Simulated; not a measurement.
# Cl₃GaH₅NSi: a spread of methods and bases

How do the results and run time of Cl₃GaH₅NSi respond when the settings are drawn wide?

Computed with an electronic-structure code, Gaussian basis. Level: the settings change from run to run.

### Step 1. The molecule

The structure was relaxed beforehand with PBE0-D4 in a triple-zeta def2 set.

SMILES `[SiH3][NH2+][Ga-]([Cl])([Cl])[Cl]`, 11 atoms, charge 0, spin multiplicity 1.

Atoms are counted from 1 here; the program's logs count them from 0.

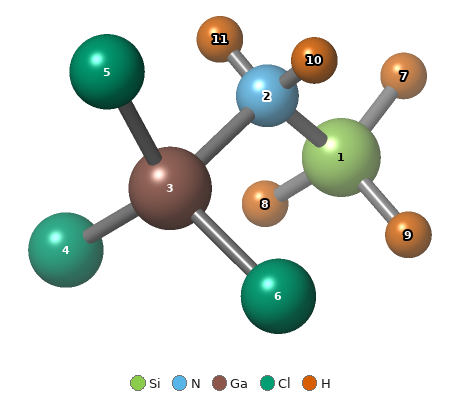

The geometry (silicon green, nitrogen blue, gallium brown, chlorine teal, hydrogen orange); atoms are numbered from 1 in the order of the file.

### Step 2. wPBEh/def2-TZVPP

This run has a grid of angular degree 23, the search for lower states set to off.

in.yaml

```yaml
crystal:
  periodic: [false, false, false]
  atoms:
    - {symbol: Si, position_ang: [-0.039632, -1.302275, 1.024800]}
    - {symbol: N, position_ang: [0.677028, -0.212847, -0.222118]}
    - {symbol: Ga, position_ang: [-0.442419, 1.420998, -0.838663]}
    - {symbol: Cl, position_ang: [-2.208099, 0.476555, -1.635360]}
    - {symbol: Cl, position_ang: [0.924062, 2.264975, -2.279747]}
    - {symbol: Cl, position_ang: [-0.683758, 2.513109, 1.003590]}
    - {symbol: H, position_ang: [0.938583, -2.384683, 1.290448]}
    - {symbol: H, position_ang: [-1.285379, -1.837373, 0.445052]}
    - {symbol: H, position_ang: [-0.259795, -0.473686, 2.224578]}
    - {symbol: H, position_ang: [1.557394, 0.191100, 0.091960]}
    - {symbol: H, position_ang: [0.887216, -0.712772, -1.083939]}
basis:
  gaussian: {orbitals: def2-TZVPP, final_grid: {core_spheres: 8, valence_spheres: 7, degree: 23}}
hamiltonian: {xc: {name: wPBEh}}
scf: {lower_state_search: off}
output: {forces: true}
```

Command:

```bash
> dft run in.yaml --threads 4 --pin off --events-out ev --progress --plain --max-ram 11315MiB
```

Log:

```text
Functional definition: wPBEh
  name "wPBEh"
  cite "Heyd, Scuseria & Ernzerhof, J. Chem. Phys. 118, 8207 (2003) doi:10.1063/1.1564060"
  cite "Krukau, Vydrov, Izmaylov & Scuseria, J. Chem. Phys. 125, 224106 (2006) doi:10.1063/1.2404663"
  cite "Heyd & Scuseria, J. Chem. Phys. 120, 7274 (2004) doi:10.1063/1.1668634"
  cite "Ernzerhof & Perdew, J. Chem. Phys. 109, 3313 (1998) doi:10.1063/1.476928"
  cite "Perdew, Burke & Ernzerhof, Phys. Rev. Lett. 77, 3865 (1996) doi:10.1103/PhysRevLett.77.3865"
  parent pbe
  parameter a = 0.25
  parameter omega = 0.11/bohr
  exchange = wpbe_x - a*pbe_x_sr(omega) + a*exact_x_sr(omega)
  correlation = pbe_c
these checks for a lower state are left out or cut short: stability, starts, cluster_reference, orbital_swaps, neighbouring_geometries, increment
2129 factors; their error is unknown
125 factors; integrals over basis functions are off by at most 5.0e-7 eV
mean field evaluation 1: about -99374.6123 eV, gradient 6.0e1 eV
mean field evaluation 2: about -99367.5874 eV, gradient 8.4e1 eV
mean field evaluation 4: about -99380.6895 eV, gradient 3.5e0 eV
mean field evaluation 8: about -99380.7245 eV, gradient 3.7e-2 eV
mean field evaluation 16: about -99381.0232 eV, gradient 2.8e-4 eV
mean field -99381.02324862 eV, -3652.1852415098 hartree, gradient 1.1e-6 eV, S^2 0.000000; 0 other end points of the search recorded, 0 dependent functions left out
the calculation of the forces begins
reference -99381.02330559 eV, -3652.1852436032 hartree; 54, 54 occupied and 263, 263 virtual orbitals, 2129 factors
Total energy: -99381.02330559 eV, -3652.1852436032 hartree
Atom 0 at    -0.039632    -1.302275     1.024800 Å, force    -0.003505    -0.034481     0.028489 eV/Å
Atom 1 at     0.677028    -0.212847    -0.222118 Å, force     0.072155    -0.034521    -0.014301 eV/Å
Atom 2 at    -0.442419     1.420998    -0.838663 Å, force    -0.003231     0.011720    -0.006148 eV/Å
Atom 3 at    -2.208099     0.476555    -1.635360 Å, force    -0.040235    -0.007608    -0.023609 eV/Å
Atom 4 at     0.924062     2.264975    -2.279747 Å, force     0.022969     0.021418    -0.029543 eV/Å
Atom 5 at    -0.683758     2.513109     1.003590 Å, force    -0.008965     0.033999     0.030639 eV/Å
Atom 6 at     0.938583    -2.384683     1.290448 Å, force    -0.013834     0.010933     0.000145 eV/Å
Atom 7 at    -1.285379    -1.837373     0.445052 Å, force     0.012910     0.000411     0.010758 eV/Å
Atom 8 at    -0.259795    -0.473686     2.224578 Å, force     0.001539    -0.014141    -0.008733 eV/Å
Atom 9 at     1.557394     0.191100     0.091960 Å, force    -0.040538    -0.022744    -0.031276 eV/Å
Atom 10 at     0.887216    -0.712772    -1.083939 Å, force     0.000735     0.035013     0.043578 eV/Å
Dipole moment:     0.623444    -1.036656     0.440369 e Å
Checks for a lower state left out: stability, starts, cluster_reference, orbital_swaps, neighbouring_geometries, increment
```

Run time: 12 s. Hardware: 4 threads of Arm Neoverse V2, shared host; peak memory 1.6 GiB.

Largest force 0.081 eV/Å, dipole 6.18 D.

### Step 3. CCSD/def2-mTZVP

Options: atoms shaken by 0.03 Å.

in.yaml

```yaml
crystal:
  periodic: [false, false, false]
  atoms:
    - {symbol: Si, position_ang: [-0.063183, -1.279937, 1.002615]}
    - {symbol: N, position_ang: [0.739479, -0.272267, -0.214649]}
    - {symbol: Ga, position_ang: [-0.454747, 1.375585, -0.871064]}
    - {symbol: Cl, position_ang: [-2.231495, 0.471960, -1.653459]}
    - {symbol: Cl, position_ang: [0.928615, 2.296022, -2.298132]}
    - {symbol: Cl, position_ang: [-0.690998, 2.436134, 1.002989]}
    - {symbol: H, position_ang: [0.954564, -2.363418, 1.319632]}
    - {symbol: H, position_ang: [-1.277613, -1.808810, 0.423195]}
    - {symbol: H, position_ang: [-0.246126, -0.490804, 2.209910]}
    - {symbol: H, position_ang: [1.556783, 0.198887, 0.096715]}
    - {symbol: H, position_ang: [0.856230, -0.652899, -1.079231]}
basis:
  gaussian: {orbitals: def2-mTZVP}
hamiltonian: {xc: {name: HF}}
correlation: {method: ccsd}
```

The command is unchanged.

Log:

```text
Functional definition: HF
  name "HF"
  cite "Fock, Z. Phys. 61, 126 (1930) doi:10.1007/BF01340294"
  parent pbe
  exchange = exact_x
  correlation = 0
1403 factors; integrals over basis functions are off by at most 9.3e-4 eV
mean field evaluation 1: about -99272.5556 eV, gradient 3.4e1 eV
mean field evaluation 2: about -99272.5584 eV, gradient 3.4e1 eV
mean field evaluation 4: about -99275.5717 eV, gradient 4.1e0 eV
mean field evaluation 8: about -99275.6112 eV, gradient 1.5e-4 eV
mean field evaluation 16: about -99275.6078 eV, gradient 2.1e-1 eV
mean field -99275.61119923 eV, -3648.3114201456 hartree, gradient 3.1e-6 eV, S^2 0.000000; 0 other end points of the search recorded, 0 dependent functions left out
30 core orbitals not correlated: weight in the atoms' cores, before any rotation towards them, 1.000 or more for the frozen orbitals, at most 0.000 for the correlated occupied ones
reference -99275.61119923 eV, -3648.3114201456 hartree; 24, 24 occupied and 104, 104 virtual orbitals, 1403 factors
second order -23.46803261 eV of doubles, -0.00000000 eV of singles
cycle   1  -24.15545480 eV  change   -6.9e-1 eV  update   1.1e-1
cycle   2  -24.78025086 eV  change   -6.2e-1 eV  update   3.2e-2
cycle   3  -24.88257699 eV  change   -1.0e-1 eV  update   1.5e-2
cycle   4  -24.87724798 eV  change    5.3e-3 eV  update   2.7e-3
cycle   5  -24.87580615 eV  change    1.4e-3 eV  update   8.8e-4
cycle   6  -24.87571454 eV  change    9.2e-5 eV  update   2.5e-4
cycle   7  -24.87566287 eV  change    5.2e-5 eV  update   7.9e-5
cycle   8  -24.87568410 eV  change   -2.1e-5 eV  update   2.6e-5
Total energy: -99300.48688333 eV, -3649.2255846749 hartree
```

It took 14 s on 4 threads of Arm Neoverse V2, shared host; peak memory 1.2 GiB.

T1 0.011.

### Step 4. B3LYP5/def2-mTZVP

Options: atoms shaken by 0.03 Å, a grid of angular degree 47, the search for lower states set to off.

in.yaml

```yaml
crystal:
  periodic: [false, false, false]
  atoms:
    - {symbol: Si, position_ang: [-0.043711, -1.325244, 1.011003]}
    - {symbol: N, position_ang: [0.691782, -0.189504, -0.208534]}
    - {symbol: Ga, position_ang: [-0.428747, 1.420737, -0.871594]}
    - {symbol: Cl, position_ang: [-2.221077, 0.498005, -1.610582]}
    - {symbol: Cl, position_ang: [0.908704, 2.239486, -2.279747]}
    - {symbol: Cl, position_ang: [-0.698062, 2.539510, 0.989211]}
    - {symbol: H, position_ang: [0.965433, -2.353645, 1.345935]}
    - {symbol: H, position_ang: [-1.283368, -1.808817, 0.433775]}
    - {symbol: H, position_ang: [-0.234030, -0.475521, 2.217560]}
    - {symbol: H, position_ang: [1.567776, 0.182491, 0.069213]}
    - {symbol: H, position_ang: [0.874025, -0.725436, -1.060670]}
basis:
  gaussian: {orbitals: def2-mTZVP, final_grid: {core_spheres: 20, valence_spheres: 16, degree: 47}}
hamiltonian: {xc: {name: B3LYP5}}
scf: {lower_state_search: off}
output: {forces: true}
```

The command is unchanged.

Log:

```text
Functional definition: B3LYP5
  name "B3LYP5"
  cite "Stephens, Devlin, Chabalowski & Frisch, J. Phys. Chem. 98, 11623 (1994) doi:10.1021/j100096a001"
  cite "Becke, Phys. Rev. A 38, 3098 (1988) doi:10.1103/PhysRevA.38.3098"
  cite "Lee, Yang & Parr, Phys. Rev. B 37, 785 (1988) doi:10.1103/PhysRevB.37.785"
  cite "Vosko, Wilk & Nusair, Can. J. Phys. 58, 1200 (1980) doi:10.1139/p80-159"
  parameter a0 = 0.2
  parameter ax = 0.72
  parameter ac = 0.81
  exchange = (1 - a0 - ax)*slater_x + ax*b88_x + a0*exact_x
  correlation = (1 - ac)*vwn5_c + ac*lyp_c
these checks for a lower state are left out or cut short: stability, starts, cluster_reference, orbital_swaps, neighbouring_geometries, increment
1403 factors; integrals over basis functions are off by at most 9.1e-4 eV
mean field evaluation 1: about -99386.9433 eV, gradient 6.5e1 eV
mean field evaluation 2: about -99378.4718 eV, gradient 9.1e1 eV
mean field evaluation 4: about -99393.9842 eV, gradient 3.9e0 eV
mean field evaluation 8: about -99394.0769 eV, gradient 3.1e-1 eV
mean field evaluation 16: about -99394.0770 eV, gradient 3.2e-5 eV
mean field -99394.07700438 eV, -3652.6649581860 hartree, gradient 5.1e-6 eV, S^2 0.000000; 0 other end points of the search recorded, 0 dependent functions left out
the calculation of the forces begins
reference -99394.07731554 eV, -3652.6649696207 hartree; 54, 54 occupied and 104, 104 virtual orbitals, 1403 factors
Total energy: -99394.07731554 eV, -3652.6649696207 hartree
Atom 0 at    -0.043711    -1.325244     1.011003 Å, force     0.480607     0.775887     0.931373 eV/Å
Atom 1 at     0.691782    -0.189504    -0.208534 Å, force    -1.211283    -1.121891    -0.664787 eV/Å
Atom 2 at    -0.428747     1.420737    -0.871594 Å, force    -0.425061     0.010673     1.033152 eV/Å
Atom 3 at    -2.221077     0.498005    -1.610582 Å, force    -0.491760    -0.279978    -0.269769 eV/Å
Atom 4 at     0.908704     2.239486    -2.279747 Å, force     0.799880     0.522920    -0.895865 eV/Å
Atom 5 at    -0.698062     2.539510     0.989211 Å, force     0.010920     0.084386     0.044657 eV/Å
Atom 6 at     0.965433    -2.353645     1.345935 Å, force    -0.095216    -0.161196    -0.201900 eV/Å
Atom 7 at    -1.283368    -1.808817     0.433775 Å, force    -0.237607    -0.266444    -0.170356 eV/Å
Atom 8 at    -0.234030    -0.475521     2.217560 Å, force    -0.114671    -0.232293    -0.197458 eV/Å
Atom 9 at     1.567776     0.182491     0.069213 Å, force     1.159135     0.495994     0.473295 eV/Å
Atom 10 at     0.874025    -0.725436    -1.060670 Å, force     0.125056     0.171943    -0.082342 eV/Å
Dipole moment:     0.677486    -1.158948     0.364449 e Å
Checks for a lower state left out: stability, starts, cluster_reference, orbital_swaps, neighbouring_geometries, increment
```

Wall time 3.9 s (4 threads of Arm Neoverse V2, shared host); peak memory 0.41 GiB.

Largest force 1.780 eV/Å, dipole 6.68 D.

### Step 5. r2SCAN/6-31G*

Set apart from the defaults: a grid of angular degree 23, the search for lower states set to light.

in.yaml

```yaml
crystal:
  periodic: [false, false, false]
  atoms:
    - {symbol: Si, position_ang: [-0.039632, -1.302275, 1.024800]}
    - {symbol: N, position_ang: [0.677028, -0.212847, -0.222118]}
    - {symbol: Ga, position_ang: [-0.442419, 1.420998, -0.838663]}
    - {symbol: Cl, position_ang: [-2.208099, 0.476555, -1.635360]}
    - {symbol: Cl, position_ang: [0.924062, 2.264975, -2.279747]}
    - {symbol: Cl, position_ang: [-0.683758, 2.513109, 1.003590]}
    - {symbol: H, position_ang: [0.938583, -2.384683, 1.290448]}
    - {symbol: H, position_ang: [-1.285379, -1.837373, 0.445052]}
    - {symbol: H, position_ang: [-0.259795, -0.473686, 2.224578]}
    - {symbol: H, position_ang: [1.557394, 0.191100, 0.091960]}
    - {symbol: H, position_ang: [0.887216, -0.712772, -1.083939]}
basis:
  gaussian: {orbitals: "6-31G*", final_grid: {core_spheres: 8, valence_spheres: 7, degree: 23}}
hamiltonian: {xc: {name: r2SCAN}}
scf: {lower_state_search: light}
output: {forces: true}
```

Launched as before.

Log:

```text
Functional definition: r2SCAN
  name "r2SCAN"
  cite "Furness, Kaplan, Ning, Perdew & Sun, J. Phys. Chem. Lett. 11, 8208 (2020) doi:10.1021/acs.jpclett.0c02405"
  cite "Furness, Kaplan, Ning, Perdew & Sun, J. Phys. Chem. Lett. 11, 9248 (2020) doi:10.1021/acs.jpclett.0c03077"
  parent r2scan
  parameter k0 = 0.174
  parameter k1 = 0.065
  parameter a1 = 4.9479
  exchange = r2scan_x(k0 = k0, k1 = k1, a1 = a1)
  correlation = r2scan_c
1683 factors; their error is unknown
mean field evaluation 1: about -99381.7908 eV, gradient 5.5e1 eV
mean field evaluation 2: about -99373.4825 eV, gradient 8.5e1 eV
mean field evaluation 4: about -99387.4640 eV, gradient 2.7e0 eV
mean field evaluation 8: about -99387.4814 eV, gradient 6.2e-2 eV
mean field evaluation 16: about -99387.4142 eV, gradient 2.6e-5 eV
mean field -99387.41421213 eV, -3652.4201050868 hartree, gradient 2.6e-5 eV, S^2 0.000000; 0 other end points of the search recorded, 0 dependent functions left out
the calculation of the forces begins
reference -99387.41422883 eV, -3652.4201057007 hartree; 54, 54 occupied and 82, 82 virtual orbitals, 1683 factors
Total energy: -99387.41422883 eV, -3652.4201057007 hartree
Atom 0 at    -0.039632    -1.302275     1.024800 Å, force    -0.154626    -0.199737     0.241751 eV/Å
Atom 1 at     0.677028    -0.212847    -0.222118 Å, force    -0.090971     0.169479    -0.078013 eV/Å
Atom 2 at    -0.442419     1.420998    -0.838663 Å, force    -0.045036    -0.003924     0.029815 eV/Å
Atom 3 at    -2.208099     0.476555    -1.635360 Å, force    -0.083019    -0.026138    -0.051965 eV/Å
Atom 4 at     0.924062     2.264975    -2.279747 Å, force     0.073333     0.035853    -0.069820 eV/Å
Atom 5 at    -0.683758     2.513109     1.003590 Å, force    -0.011292     0.069144     0.072210 eV/Å
Atom 6 at     0.938583    -2.384683     1.290448 Å, force     0.025707    -0.036924     0.014096 eV/Å
Atom 7 at    -1.285379    -1.837373     0.445052 Å, force    -0.018820    -0.016016    -0.008998 eV/Å
Atom 8 at    -0.259795    -0.473686     2.224578 Å, force     0.000239     0.009917     0.024284 eV/Å
Atom 9 at     1.557394     0.191100     0.091960 Å, force     0.237929     0.113749     0.062512 eV/Å
Atom 10 at     0.887216    -0.712772    -1.083939 Å, force     0.066556    -0.115405    -0.235871 eV/Å
Dipole moment:     0.677879    -1.113998     0.468748 e Å
```

It took 2.5 s on 4 threads of Arm Neoverse V2, shared host.

Largest force 0.350 eV/Å, dipole 6.66 D.

### Step 6. CAM-B3LYP/def2-mTZVP

Options: D4 dispersion, high accuracy.

in.yaml: that of step 5 with these lines changed.

```diff
@@ -15,5 +15,5 @@
 basis:
-  gaussian: {orbitals: "6-31G*", final_grid: {core_spheres: 8, valence_spheres: 7, degree: 23}}
-hamiltonian: {xc: {name: r2SCAN}}
-scf: {lower_state_search: light}
+  gaussian: {orbitals: def2-mTZVP}
+hamiltonian: {xc: {name: CAM-B3LYP}, dispersion: d4}
+accuracy: high
 output: {forces: true}
```

The command is unchanged.

Log:

```text
Functional definition: CAM-B3LYP
  name "CAM-B3LYP"
  cite "Yanai, Tew & Handy, Chem. Phys. Lett. 393, 51 (2004) doi:10.1016/j.cplett.2004.06.011"
  cite "Iikura, Tsuneda, Yanai & Hirao, J. Chem. Phys. 115, 3540 (2001) doi:10.1063/1.1383587"
  cite "Becke, Phys. Rev. A 38, 3098 (1988) doi:10.1103/PhysRevA.38.3098"
  cite "Lee, Yang & Parr, Phys. Rev. B 37, 785 (1988) doi:10.1103/PhysRevB.37.785"
  cite "Vosko, Wilk & Nusair, Can. J. Phys. 58, 1200 (1980) doi:10.1139/p80-159"
  parameter alpha = 0.19
  parameter beta = 0.46
  parameter omega = 0.33/bohr
  parameter ac = 0.81
  # Exact exchange under (alpha + beta erf(omega r))/r, Becke's under what is left of 1/r.
  exchange = (1 - alpha - beta)*b88_x + beta*b88_x_sr(omega) + alpha*exact_x + beta*exact_x_lr(omega)
  correlation = (1 - ac)*vwn5_c + ac*lyp_c
3075 factors; integrals over basis functions are off by at most 1.7e-8 eV
647 factors; integrals over basis functions are off by at most 2.3e-9 eV
mean field evaluation 1: about -99400.9567 eV, gradient 5.5e1 eV
mean field evaluation 2: about -99399.7094 eV, gradient 6.3e1 eV
mean field evaluation 4: about -99406.1100 eV, gradient 1.7e0 eV
mean field evaluation 8: about -99406.2659 eV, gradient 1.1e-1 eV
mean field evaluation 16: about -99406.2660 eV, gradient 1.2e-5 eV
mean field -99406.26598387 eV, -3653.1128949200 hartree, gradient 2.0e-8 eV, S^2 0.000000; 0 other end points of the search recorded, 0 dependent functions left out
the calculation of the forces begins
reference -99406.26600798 eV, -3653.1128958062 hartree; 54, 54 occupied and 104, 104 virtual orbitals, 3075 factors
Total energy: -99406.65229283 eV, -3653.1270915126 hartree
Atom 0 at    -0.039632    -1.302275     1.024800 Å, force    -0.103816    -0.171164     0.190738 eV/Å
Atom 1 at     0.677028    -0.212847    -0.222118 Å, force    -0.102689     0.112785    -0.027633 eV/Å
Atom 2 at    -0.442419     1.420998    -0.838663 Å, force     0.059966    -0.085291     0.031984 eV/Å
Atom 3 at    -2.208099     0.476555    -1.635360 Å, force    -0.100447    -0.043485    -0.054665 eV/Å
Atom 4 at     0.924062     2.264975    -2.279747 Å, force     0.076426     0.048874    -0.081671 eV/Å
Atom 5 at    -0.683758     2.513109     1.003590 Å, force    -0.012828     0.072788     0.096758 eV/Å
Atom 6 at     0.938583    -2.384683     1.290448 Å, force    -0.097225     0.109896    -0.027697 eV/Å
Atom 7 at    -1.285379    -1.837373     0.445052 Å, force     0.131563     0.048018     0.067478 eV/Å
Atom 8 at    -0.259795    -0.473686     2.224578 Å, force     0.023039    -0.095285    -0.120411 eV/Å
Atom 9 at     1.557394     0.191100     0.091960 Å, force     0.072675     0.013920    -0.021295 eV/Å
Atom 10 at     0.887216    -0.712772    -1.083939 Å, force     0.053336    -0.011056    -0.053587 eV/Å
Dipole moment:     0.661695    -1.104611     0.470756 e Å
```

Wall time 15 s (4 threads of Arm Neoverse V2, shared host); peak memory 1.1 GiB.

Largest force 0.277 eV/Å, dipole 6.59 D.

### Step 7. r2SCAN/aug-pcseg-2

This run has rVV10 dispersion.

in.yaml: that of step 6 with these lines changed.

```diff
@@ -15,5 +15,4 @@
 basis:
-  gaussian: {orbitals: def2-mTZVP}
-hamiltonian: {xc: {name: CAM-B3LYP}, dispersion: d4}
-accuracy: high
+  gaussian: {orbitals: aug-pcseg-2}
+hamiltonian: {xc: {name: r2SCAN}, dispersion: rvv10}
 output: {forces: true}
```

Launched as before.

Log:

```text
Functional definition: r2SCAN+rVV10
  name "r2SCAN+rVV10"
  cite "Furness, Kaplan, Ning, Perdew & Sun, J. Phys. Chem. Lett. 11, 8208 (2020) doi:10.1021/acs.jpclett.0c02405"
  cite "Furness, Kaplan, Ning, Perdew & Sun, J. Phys. Chem. Lett. 11, 9248 (2020) doi:10.1021/acs.jpclett.0c03077"
  cite "Vydrov & Van Voorhis, J. Chem. Phys. 133, 244103 (2010) doi:10.1063/1.3521275"
  cite "Sabatini, Gorni & de Gironcoli, Phys. Rev. B 87, 041108(R) (2013) doi:10.1103/PhysRevB.87.041108"
  cite "Ning et al., Phys. Rev. B 106, 075422 (2022) doi:10.1103/PhysRevB.106.075422"
  parent "r2scan"
  parameter k0 = 0.174
  parameter k1 = 0.065
  parameter a1 = 4.9479
  exchange = r2scan_x(k0 = k0, k1 = k1, a1 = a1)
  correlation = r2scan_c + rvv10(11.95, 0.0093)
2232 factors; their error is unknown
mean field evaluation 1: about -99387.8962 eV, gradient 6.9e1 eV
mean field evaluation 2: about -99373.1836 eV, gradient 1.0e2 eV
mean field evaluation 4: about -99396.3454 eV, gradient 6.8e0 eV
mean field evaluation 8: about -99396.4255 eV, gradient 1.7e-1 eV
mean field evaluation 16: about -99396.3712 eV, gradient 3.4e-4 eV
mean field -99396.37124296 eV, -3652.7492698986 hartree, gradient 7.2e-5 eV, S^2 0.000000; 0 other end points of the search recorded, 0 dependent functions left out
the calculation of the forces begins
reference -99396.37127338 eV, -3652.7492710166 hartree; 54, 54 occupied and 366, 366 virtual orbitals, 2232 factors
Total energy: -99396.37127338 eV, -3652.7492710166 hartree
Atom 0 at    -0.039632    -1.302275     1.024800 Å, force    -0.020436    -0.033934     0.037866 eV/Å
Atom 1 at     0.677028    -0.212847    -0.222118 Å, force    -0.054424     0.033756     0.005258 eV/Å
Atom 2 at    -0.442419     1.420998    -0.838663 Å, force     0.009366    -0.026512     0.015782 eV/Å
Atom 3 at    -2.208099     0.476555    -1.635360 Å, force     0.030159     0.017638     0.007716 eV/Å
Atom 4 at     0.924062     2.264975    -2.279747 Å, force    -0.021078    -0.007045     0.017919 eV/Å
Atom 5 at    -0.683758     2.513109     1.003590 Å, force     0.006955    -0.013967    -0.032649 eV/Å
Atom 6 at     0.938583    -2.384683     1.290448 Å, force    -0.025437     0.022876    -0.002317 eV/Å
Atom 7 at    -1.285379    -1.837373     0.445052 Å, force     0.026336     0.010007     0.015162 eV/Å
Atom 8 at    -0.259795    -0.473686     2.224578 Å, force     0.003106    -0.020063    -0.024733 eV/Å
Atom 9 at     1.557394     0.191100     0.091960 Å, force     0.025890     0.012351    -0.015235 eV/Å
Atom 10 at     0.887216    -0.712772    -1.083939 Å, force     0.019564     0.004893    -0.024769 eV/Å
Dipole moment:     0.611011    -1.019644     0.434367 e Å
```

Run time: 30 s. Hardware: 4 threads of Arm Neoverse V2, shared host; peak memory 1.3 GiB.

Largest force 0.064 eV/Å, dipole 6.08 D.

[end of part 1 of 2]
